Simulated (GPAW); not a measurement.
# Momentum dependence of losses in Sb

Sb in the cubic space group Fm3̄m, with a = 4.610 Å. GPAW computed the loss function with revPBE in the random-phase approximation, with local fields, on 16 × 16 × 16 k-points and with Lorentzian lines of 0.20 eV full width. Each curve belongs to one momentum that the fast electron hands over, and is widened by a Gaussian of 0.8 eV, much as a spectrometer would do.

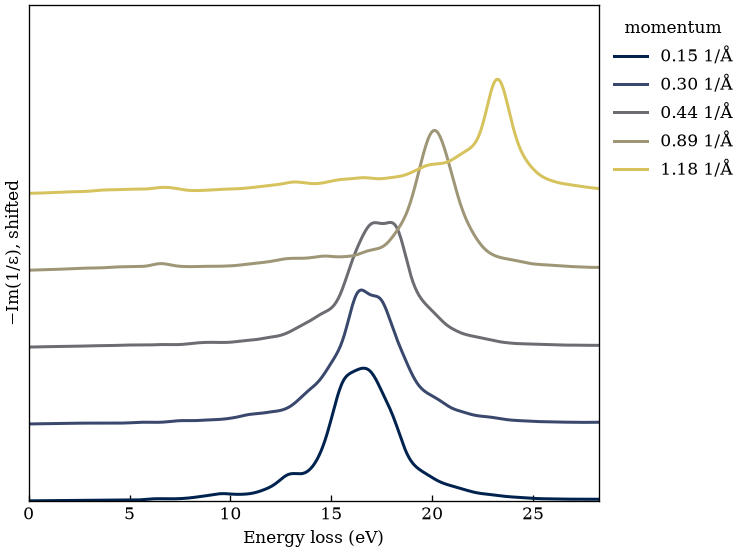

| momentum (1/Å) | highest point (eV) | its height |
| --- | --- | --- |
| 0.15 | 16.6 | 4.58 |
| 0.30 | 16.5 | 4.62 |
| 0.44 | 17.9 | 4.30 |
| 0.89 | 20.1 | 4.83 |
| 1.18 | 23.2 | 3.94 |

The highest point moves up with momentum, from 16.6 to 23.2 eV. Such a step can come from weight that passes from one maximum to another, rather than from one excitation that shifts. The momentum points along a body diagonal of the cube.

Sb normally takes another structure (R3̄m).

The underlying crystal structure is not the ambient form of Sb, or its cell was measured under non-ambient conditions.

Measured cost of this study's runs, whether or not they are used above (GPAW, revPBE, Sb, 1 atom, cutoff 450 eV), all on 1 thread of Intel Xeon Platinum 8488C (Sapphire Rapids), shared host:

| run | k-mesh | local-field cutoff | wall time |
| --- | --- | --- | --- |
| SCF | 8×8×8 | – | 2.9 s |
| states at fixed density | 16×16×16 | – | 22 s |
| loss spectrum | 16×16×16 | 30 eV | 35 s |

Each time is that of one step. Some steps read the files of earlier runs, which need not all be listed here.
